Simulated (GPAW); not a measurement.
# The Li K edge of Li₃Au

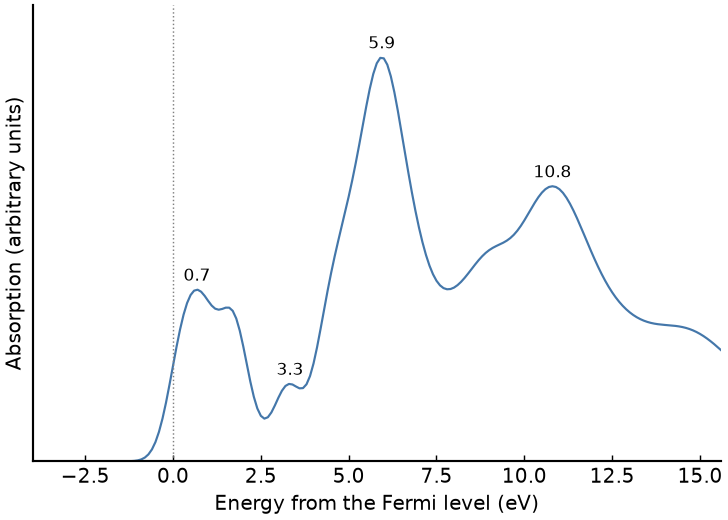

Li₃Au (space group Fm3̄m, No. 225); a = 6.302 Å. The absorbing Li atom has four Au at 2.73 Å and ten Li at 2.73 to 3.15 Å as nearest neighbours. GPAW gave the spectrum, with LDA and dipole transitions into the empty bands. One of the 16 atoms of the repeated cell carries a core hole, and the excited electron sits in the lowest empty state. Each line is drawn as a Gaussian of 0.9 eV full width that widens to 3.5 eV at 25 eV.

The curve peaks 5.9 eV above the Fermi level, with others at 0.7 eV, 3.3 eV and 10.8 eV (42 %, 19 % and 68 % of its height). Half of the greatest height is reached at 4.6 eV. With holes 6.3 Å apart the shape may not be converged with the size of the cell. The crystal has two inequivalent Li sites; this is the curve of one of them, while a measurement adds them all.

Unless a measurement is named, the values are calculated.

Run times and hardware (GPAW, LDA, Li3Au, cutoff 500 eV), all on 4 MPI ranks of AMD EPYC 7R13 (Zen 3), shared host:

| run | atoms | k-mesh | spectrum's k-mesh | empty bands | core hole | wall time |
| --- | --- | --- | --- | --- | --- | --- |
| SCF | 4 | 7×7×7 | – | – | – | 6.7 s |
| core-level spectrum | 16 | 4×4×4 | 5×5×5 | 151 | XCH | 84 s |
